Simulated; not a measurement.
**Single-point calculation of CuI**

CuI (P4/nmm, 4 atoms in the cell), computed with DFT, PBEsol, all-electron LAPW, Dirac equation with spin-orbit coupling; levels at fixed fractional wave vectors of a strained or displaced cell.

The structure derives from an entry of the Crystallography Open Database. It belongs to a series of runs on one base structure; here: under 2 GPa. Figures and captions count atoms from 1; the log counts them from 0 in places.

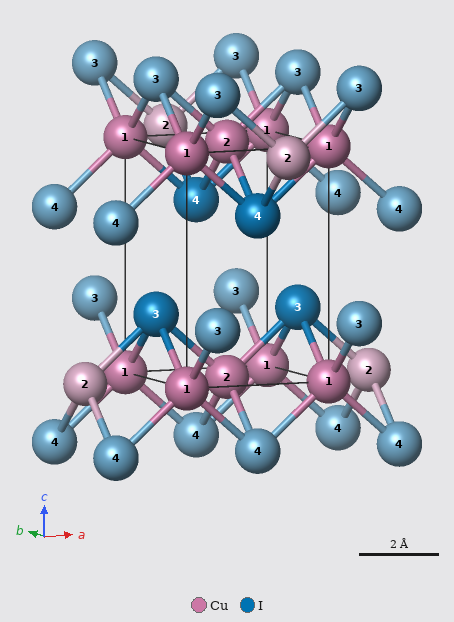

Fig. 1: The structure as given in the input (ball-and-stick view of the cell of the calculation, seen slightly off an axis; neighbours outside the cell are drawn fainter; atoms are numbered from 1 in the order of the input).

**Key numbers**

- outcome: converged
- space group (tolerance 0.01 Å): P4/nmm (129)
- electrons in bands (core shells apart): 88
- free energy: −477265.0900 eV
- Fermi energy: 11.991 eV
- gap on the k-point mesh: 1.24 eV
- net moment of the cell: 0.00 μB
- integrated absolute moment: 0.00 μB
- pressure: 2.11 GPa
- largest force (length of the vector): 0.029 eV/Å
- hardware: 1 thread of Intel Xeon (Sapphire Rapids), 64 GiB of memory available, shared host
- wall time: 6.8 min
- peak memory: 1.2 GiB

**Input**
```yaml
crystal:
  lattice:
    - [3.94929573782, 0.0, 0.0]
    - [0.0, 3.94929573782, 0.0]
    - [0.0, 0.0, 6.0521045178]
  atoms:
    - { symbol: Cu, position: [0.0, 0.0, 0.0] }
    - { symbol: Cu, position: [0.5, 0.5, 0.0] }
    - { symbol: I, position: [0.0, 0.5, 0.280928865471] }
    - { symbol: I, position: [0.5, 0.0, 0.719071134529] }
kpoints:
  mp_grid: { grid: [6, 6, 4] }
scf:
  occupations: { method: fixed }
  convergence: { dr2_threshold: 1.0e-10 }
hamiltonian:
  xc: pbesol
  pseudopotentials: { kind: all_electron, lapw: { basis_error: 0.0005 } }
magnetization:
  noncollinear: true
  spin_orbit: true
output:
  forces: true
  stress: true
  eigenstates:
    kpoints:
      - [0.0, 0.0, 0.0]
      - [0.0, 0.5, 0.5]
      - [0.5, 0.0, 0.5]
      - [0.0, 0.0, -0.5]
      - [-0.5, -0.5, 0.0]
      - [-0.5, -0.5, -0.5]
      - [0.0, -0.5, 0.0]
      - [-0.5, 0.0, 0.0]
  eigenvalues: true
```

Command:
```bash
dft run input.yaml --threads 1 --pin off --max-ram 3072MiB --backend cpu --events-out ev --progress --plain --runs-dir out
```

**Output**
```
LAPW: plane waves up to 9.032 Å⁻¹, error target 5.0e-4 eV per atom; Dirac's equation on spinors; Cu in spheres of 1.290 Å, 19 of its electrons in bands; I in spheres of 1.316 Å, 25 of its electrons in bands (how accurate: hamiltonian.pseudopotentials.lapw.basis_error, Limitations)
Engine: dft, x86_64-unknown-linux-gnu
Pseudopotentials: kind: all_electron
Pseudopotential: Cu, LAPW, valence charge 19, lapw/all_electron/dirac/gaussian/Cu, Dirac's equation, gaussian nucleus
Pseudopotential: I, LAPW, valence charge 25, lapw/all_electron/dirac/gaussian/I, Dirac's equation, gaussian nucleus
Functional definition: PBEsol
  exchange = pbesol_x
  correlation = pbesol_c
davidson cushion auto → on  (no smearing: the cushion is to keep the highest requested band from converging to the state above it; pin scf.eigensolver.cushion to override)
non-collinear run that drives no moment, with spin-orbit: no starting moment large enough to seed its density (crystal.atoms[].spin), no starting occupations that ask for one, no magnetisation constraint and no magnetic field, so the semilocal B_xc is pinned to zero
Crystal: 4 atoms, lattice volume = 94.394 Å³
Basis set: ecut = 310.7983245794643 eV, 1165 PW (Γ), exchange–correlation at level 2
Bands: 106, of which v1, the nominal top of the filled ones, is band 88 counted from 1 (87 counted from 0)
Symmetry: 16 space group operations + 16 with time reversal
Magnetic group: BNS 129.412 (UNI 1072), of the structure as read, at distance tolerance 4.6e-5 Å
k-points: 30 of 144
Non-local potential: Cu, projectors of the file, none
Non-local potential: I, projectors of the file, none
Initial density: superposition of atomic densities (chi_scale 0.1, normalization cell, long waves kept (reshape's long-wave potential 0.20 eV rms))
Initial wavefunctions: plane waves of lowest kinetic energy (no species holds an atomic orbital)
Functional: x = pbesol(κ = 0.804, μ = 0.12345679012345678), c = pbesol(β = 0.046)
iter 1 solved again at ethr=4.46e-4 eV; its pass at ethr=1.00e-1 eV (dr2=3.93e-1 eV) is discarded
SCF iter   1: F=—  HF=-477265.922030 eV  |F-HF|=—  |Δ(HF+E_count)|=         —  Δρ=2.08e-2  dr2=3.94e-1  dr2_m=0.00e0 (ungated)  ethr=4.46e-4  |M|=0.00e0 ∫|m|=0.00e0 μB  β_m=0.30  ⟨swp⟩=2.7  Hψ=21290  notcnv=0
preconditioner: auto → Resta (q_TF=auto, 2.697 Å⁻¹)  ε∞=6.9  [insulator: Δε(μ)=0.602 eV  Ē_g=9.412 eV  n_scr=36 (ndim 8)  ℏωp=22.9 eV  f_vac=0.137  ε∞_Penn≈6.9]
spin=Noncollinear: Resta preconditioning applied to the charge; magnetization (m_x, m_y, m_z) channels mix plain (no charge-response kernel on spin).
SCF iter   2: F=—  HF=-477265.484126 eV  |F-HF|=—  |Δ(HF+E_count)|=   4.38e-1  Δρ=9.83e-3  dr2=4.33e-1  dr2_m=0.00e0 (ungated)  ethr=4.46e-4  |M|=0.00e0 ∫|m|=0.00e0 μB  β_m=0.25  ⟨swp⟩=3.0  Hψ=10929  notcnv=0
SCF iter   3: F=—  HF=-477265.140858 eV  |F-HF|=—  |Δ(HF+E_count)|=   3.43e-1  Δρ=7.75e-3  dr2=1.47e-1  dr2_m=0.00e0 (ungated)  ethr=4.46e-4  |M|=0.00e0 ∫|m|=0.00e0 μB  β_m=0.55  ⟨swp⟩=2.0  Hψ=9654  notcnv=0
iter 4 solved again at ethr=1.44e-5 eV; its pass at ethr=1.67e-4 eV (dr2=1.26e-2 eV) is discarded
SCF iter   4: F=—  HF=-477265.097213 eV  |F-HF|=—  |Δ(HF+E_count)|=         —  Δρ=2.96e-3  dr2=1.27e-2  dr2_m=0.00e0 (ungated)  ethr=1.44e-5  |M|=0.00e0 ∫|m|=0.00e0 μB  β_m=0.66  ⟨swp⟩=2.0  Hψ=16930  notcnv=0
the basis was enlarged: its passes take 3.2 MiB over the memory plan, 1 of 1 planned eigensolver slots
SCF iter   5: F=—  HF=-477265.089870 eV  |F-HF|=—  |Δ(HF+E_count)|=   7.34e-3  Δρ=8.10e-4  dr2=9.45e-4  dr2_m=0.00e0 (ungated)  ethr=1.44e-5  |M|=0.00e0 ∫|m|=0.00e0 μB  β_m=0.79  ⟨swp⟩=3.0  Hψ=9998  notcnv=0
SCF iter   6: F=—  HF=-477265.089926 eV  |F-HF|=—  |Δ(HF+E_count)|=   5.64e-5  Δρ=3.22e-4  dr2=1.59e-4  dr2_m=0.00e0 (ungated)  ethr=1.07e-6  |M|=0.00e0 ∫|m|=0.00e0 μB  β_m=0.83  ⟨swp⟩=3.0  Hψ=10026  notcnv=0
SCF iter   7: F=—  HF=-477265.089982 eV  |F-HF|=—  |Δ(HF+E_count)|=   5.63e-5  Δρ=9.95e-5  dr2=1.68e-5  dr2_m=0.00e0 (ungated)  ethr=1.81e-7  |M|=0.00e0 ∫|m|=0.00e0 μB  β_m=0.83  ⟨swp⟩=3.0  Hψ=10155  notcnv=0
SCF iter   8: F=—  HF=-477265.089992 eV  |F-HF|=—  |Δ(HF+E_count)|=   9.26e-6  Δρ=2.66e-5  dr2=1.67e-6  dr2_m=0.00e0 (ungated)  ethr=1.91e-8  |M|=0.00e0 ∫|m|=0.00e0 μB  β_m=0.85  ⟨swp⟩=3.4  Hψ=10654  notcnv=0
SCF iter   9: F=—  HF=-477265.089991 eV  |F-HF|=—  |Δ(HF+E_count)|=   8.68e-8  Δρ=1.24e-5  dr2=3.02e-7  dr2_m=0.00e0 (ungated)  ethr=1.90e-9  |M|=0.00e0 ∫|m|=0.00e0 μB  β_m=0.92  ⟨swp⟩=3.0  Hψ=10370  notcnv=0
SCF iter  10: F=—  HF=-477265.089991 eV  |F-HF|=—  |Δ(HF+E_count)|=   9.26e-9  Δρ=1.62e-6  dr2=4.73e-9  dr2_m=0.00e0 (ungated)  ethr=3.43e-10  |M|=0.00e0 ∫|m|=0.00e0 μB  β_m=0.96  ⟨swp⟩=3.2  Hψ=10491  notcnv=0
SCF iter  11: F=—  HF=-477265.089991 eV  |F-HF|=—  |Δ(HF+E_count)|=   2.62e-9  Δρ=7.17e-7  dr2=9.91e-10  dr2_m=0.00e0 (ungated)  ethr=1.24e-11 (applied; sched 5.38e-12)  |M|=0.00e0 ∫|m|=0.00e0 μB  β_m=0.98  ⟨swp⟩=3.0  Hψ=10106  notcnv=0
SCF iter  12: F=—  HF=-477265.089991 eV  |F-HF|=—  |Δ(HF+E_count)|=  9.31e-10  Δρ=3.00e-7  dr2=1.93e-10  dr2_m=0.00e0 (ungated)  ethr=1.20e-11 (applied; sched 1.13e-12)  |M|=0.00e0 ∫|m|=0.00e0 μB  β_m=0.87  ⟨swp⟩=2.8  Hψ=9753  notcnv=0
SCF iter  13: F=—  HF=-477265.089991 eV  |F-HF|=—  |Δ(HF+E_count)|=  7.57e-10  Δρ=1.53e-7  dr2=3.22e-11  dr2_m=0.00e0 (ungated)  ethr=1.17e-11 (applied; sched 1.00e-12)  |M|=0.00e0 ∫|m|=0.00e0 μB  β_m=0.76  ⟨swp⟩=2.0  Hψ=9652  notcnv=0
SCF iter  14: F=-477265.089991 eV  HF=-477265.089991 eV  |F-HF|=5.82e-11  |Δ(HF+E_count)|=  2.91e-10  Δρ=4.39e-8  dr2=2.35e-12  dr2_m=0.00e0 (ungated)  ethr=1.17e-11 (applied; sched 1.00e-12)  |M|=0.00e0 ∫|m|=0.00e0 μB  ⟨swp⟩=2.0  Hψ=9652  notcnv=0
SCF 1 converged in 14 iterations: F = -477265.089991 eV  dr2 = 2.35e-12
```

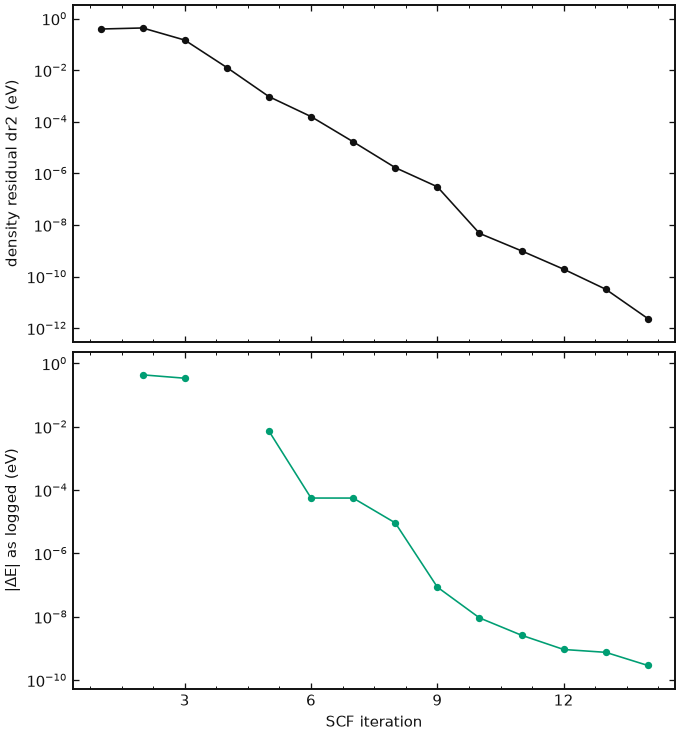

Fig. 2: Convergence of the self-consistent field: density residual dr2 and size of the energy change against the SCF iteration. The residual falls almost steadily, with no more than small rises.

```
NSCF: frozen V_eff on 8 k-points
SCF converged after 14 iterations
Magnetization: |M| = 0.0000 μB,  M = (+0.0000, +0.0000, +0.0000) μB
Absolute magnetization: 0.0000 μB (∫|m|)
  site 0: m = (+0.0000, +0.0000, +0.0000) μB, |m| = 0.0000 μB  (R = 1.29 Å)
  site 1: m = (+0.0000, +0.0000, +0.0000) μB, |m| = 0.0000 μB  (R = 1.29 Å)
  site 2: m = (+0.0000, +0.0000, +0.0000) μB, |m| = 0.0000 μB  (R = 1.32 Å)
  site 3: m = (+0.0000, +0.0000, +0.0000) μB, |m| = 0.0000 μB  (R = 1.32 Å)
Free energy (F): -477265.089991 eV
Harris-Foulkes:  -477265.089991 eV  (|F-HF|=5.82e-11)
Internal energy: -477265.089991 eV  (E = F + TS)
E sigma→0 (E₀):  -477265.089991 eV
Fermi energy:    11.991320 eV
--- Per-component energies (eV) ---
  E_band       = -3488.083748
  E_kinetic    = 501970.108451
  E_xc         = -13334.366670
  E_electrostatic = -965900.831772  (all electrons and nuclei)
  E_smearing   = -0.000000  (= −TS)
  E_closure    = 0.000000  (closes the sum)
  E_atoms      = -477252.462264  (free atoms, spherical and without spin; not in F)
  Σ components = -477265.089991   (vs F -477265.089991, Δ=0.00e0)
  Basis errors (estimates in eV, not in F): energy 2.2e-4 per atom: plane waves 2.0e-4 (1.1e-4 summed), levels above the bands 0.0e0, relativity 2.1e-8, radial functions 2.2e-5, core shells 1.2e-8; eigenvalues (radial functions only) 5.8e-7; not estimated: angular momenta, meshes, grids; target (lapw.basis_error) 5.0e-4; muffin-tin radii Cu 1.290 Å, I 1.316 Å
--- Forces (eV/Å), atoms counted from 1 ---
  atom   1  Cu     0.00000000     0.00000000     0.00000000
  atom   2  Cu     0.00000000     0.00000000    -0.00000000
  atom   3  I      0.00000000     0.00000000     0.02924596
  atom   4  I      0.00000000     0.00000000    -0.02924596
  max |Σ_I F_I| component: 1.39e-17 eV/Å
--- Stress (GPa, compression-positive) ---
        2.072409       0.000000       0.000000
        0.000000       2.072409       0.000000
        0.000000       0.000000       2.180785
  P = ⅓ Tr σ = 2.1085 GPa (21.085 kbar)
--- Band table (eV; the first three rows and the last of 30) ---
  k-point 0: bands = ["-163.9059", "-163.9059", "-163.9059", "-163.9059", "-118.6583", "-118.6583", "-118.6583", "-118.6583", "-107.7020", "-107.7020", "-107.7020", "-107.7020", "-107.6707", "-107.6707", "-107.6707", "-107.6707", "-99.9722", "-99.9722", "-99.9696", "-99.9696", "-59.2930", "-59.2930", "-59.2829", "-59.2829", "-56.7114", "-56.7114", "-56.6943", "-56.6943", "-56.6917", "-56.6917", "-56.6902", "-56.6902", "-34.9855", "-34.9855", "-34.9847", "-34.9847", "-34.9485", "-34.9485", "-34.9482", "-34.9482", "-33.2724", "-33.2724", "-33.2719", "-33.2719", "-33.2594", "-33.2594", "-33.2579", "-33.2579", "-33.2245", "-33.2245", "-33.2244", "-33.2244", "-2.8498", "-2.8498", "-1.7759", "-1.7759", "5.0427", "5.0427", "7.4221", "7.4221", "7.7714", "7.7714", "7.8150", "7.8150", "7.8778", "7.8778", "8.3325", "8.3325", "8.5481", "8.5481", "9.2569", "9.2569", "9.4412", "9.4412", "9.8912", "9.8912", "9.8959", "9.8959", "10.1013", "10.1013", "10.2744", "10.2744", "10.4639", "10.4639", "11.6046", "11.6046", "11.9913", "11.9913", "13.2294", "13.2294", "14.7163", "14.7163", "15.0138", "15.0138", "16.3029", "16.3029", "16.3397", "16.3397", "16.7608", "16.7608", "20.0065", "20.0065", "20.5843", "20.5843", "21.3335", "21.3335"]
  k-point 1: bands = ["-163.9059", "-163.9059", "-163.9059", "-163.9059", "-118.6583", "-118.6583", "-118.6583", "-118.6583", "-107.7020", "-107.7020", "-107.7020", "-107.7020", "-107.6707", "-107.6707", "-107.6707", "-107.6707", "-99.9722", "-99.9722", "-99.9696", "-99.9696", "-59.2930", "-59.2930", "-59.2829", "-59.2829", "-56.7114", "-56.7114", "-56.6943", "-56.6943", "-56.6917", "-56.6917", "-56.6902", "-56.6902", "-34.9854", "-34.9854", "-34.9848", "-34.9848", "-34.9485", "-34.9485", "-34.9481", "-34.9481", "-33.2723", "-33.2723", "-33.2720", "-33.2720", "-33.2593", "-33.2593", "-33.2580", "-33.2580", "-33.2246", "-33.2246", "-33.2244", "-33.2244", "-2.7184", "-2.7184", "-1.9667", "-1.9667", "5.4108", "5.4108", "7.1250", "7.1250", "7.5405", "7.5405", "7.7533", "7.7533", "8.0551", "8.0551", "8.4994", "8.4994", "8.5785", "8.5785", "9.3222", "9.3222", "9.4520", "9.4520", "9.8999", "9.8999", "9.9512", "9.9512", "10.0940", "10.0940", "10.1714", "10.1714", "10.2969", "10.2969", "11.2697", "11.2697", "11.6326", "11.6326", "14.1078", "14.1078", "14.8559", "14.8559", "15.2333", "15.2333", "16.1852", "16.1852", "16.8005", "16.8005", "16.9162", "16.9162", "18.3645", "18.3645", "21.0642", "21.0642", "21.3755", "21.3755"]
  k-point 2: bands = ["-163.9059", "-163.9059", "-163.9059", "-163.9059", "-118.6583", "-118.6583", "-118.6583", "-118.6583", "-107.7020", "-107.7020", "-107.7020", "-107.7020", "-107.6707", "-107.6707", "-107.6707", "-107.6707", "-99.9722", "-99.9722", "-99.9696", "-99.9696", "-59.2930", "-59.2930", "-59.2829", "-59.2829", "-56.7114", "-56.7114", "-56.6943", "-56.6943", "-56.6917", "-56.6917", "-56.6902", "-56.6902", "-34.9854", "-34.9854", "-34.9848", "-34.9848", "-34.9486", "-34.9486", "-34.9481", "-34.9481", "-33.2723", "-33.2723", "-33.2720", "-33.2720", "-33.2593", "-33.2593", "-33.2580", "-33.2580", "-33.2246", "-33.2246", "-33.2244", "-33.2244", "-2.3742", "-2.3742", "-2.3679", "-2.3679", "6.1745", "6.1745", "6.4056", "6.4056", "7.4158", "7.4158", "7.6722", "7.6722", "8.2027", "8.2027", "8.5308", "8.5308", "8.7044", "8.7044", "9.4043", "9.4043", "9.4626", "9.4626", "9.8432", "9.8432", "9.9072", "9.9072", "10.0485", "10.0485", "10.2882", "10.2882", "10.3032", "10.3032", "10.9443", "10.9443", "11.2416", "11.2416", "15.1672", "15.1672", "15.2764", "15.2764", "15.4097", "15.4097", "15.5581", "15.5581", "16.9137", "16.9137", "17.4609", "17.4609", "17.6131", "17.6131", "20.4293", "20.4293", "20.6312", "20.6312"]
  k-point 29: bands = ["-163.9059", "-163.9059", "-163.9059", "-163.9059", "-118.6583", "-118.6583", "-118.6583", "-118.6583", "-107.7020", "-107.7020", "-107.7020", "-107.7020", "-107.6707", "-107.6707", "-107.6707", "-107.6707", "-99.9709", "-99.9709", "-99.9709", "-99.9709", "-59.2880", "-59.2880", "-59.2880", "-59.2880", "-56.7051", "-56.7051", "-56.7051", "-56.7051", "-56.6888", "-56.6888", "-56.6888", "-56.6888", "-34.9849", "-34.9849", "-34.9849", "-34.9849", "-34.9477", "-34.9477", "-34.9477", "-34.9477", "-33.2717", "-33.2717", "-33.2717", "-33.2717", "-33.2587", "-33.2587", "-33.2587", "-33.2587", "-33.2235", "-33.2235", "-33.2235", "-33.2235", "-1.6178", "-1.6178", "-1.6178", "-1.6178", "5.9206", "5.9206", "5.9206", "5.9206", "6.7790", "6.7790", "6.7790", "6.7790", "7.5295", "7.5295", "7.5295", "7.5295", "8.8771", "8.8771", "8.8771", "8.8771", "9.1654", "9.1654", "9.1654", "9.1654", "9.5399", "9.5399", "9.5399", "9.5399", "9.7172", "9.7172", "9.7172", "9.7172", "10.5225", "10.5225", "10.5225", "10.5225", "15.7560", "15.7560", "15.7560", "15.7560", "16.1532", "16.1532", "16.1532", "16.1532", "17.4464", "17.4464", "17.4464", "17.4464", "17.6054", "17.6054", "17.6054", "17.6054", "23.9965", "23.9965"]
```

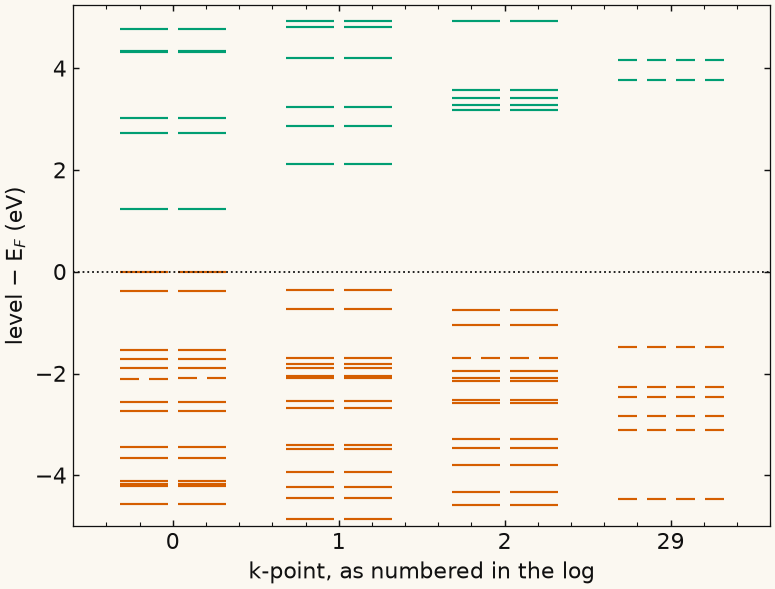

Fig. 3: Kohn–Sham levels near the Fermi level (dotted) at the few k-points that the log prints; levels within 0.02 eV of each other stand side by side. Among these points the highest filled and lowest empty levels are 1.24 eV apart, which is the gap on the mesh.
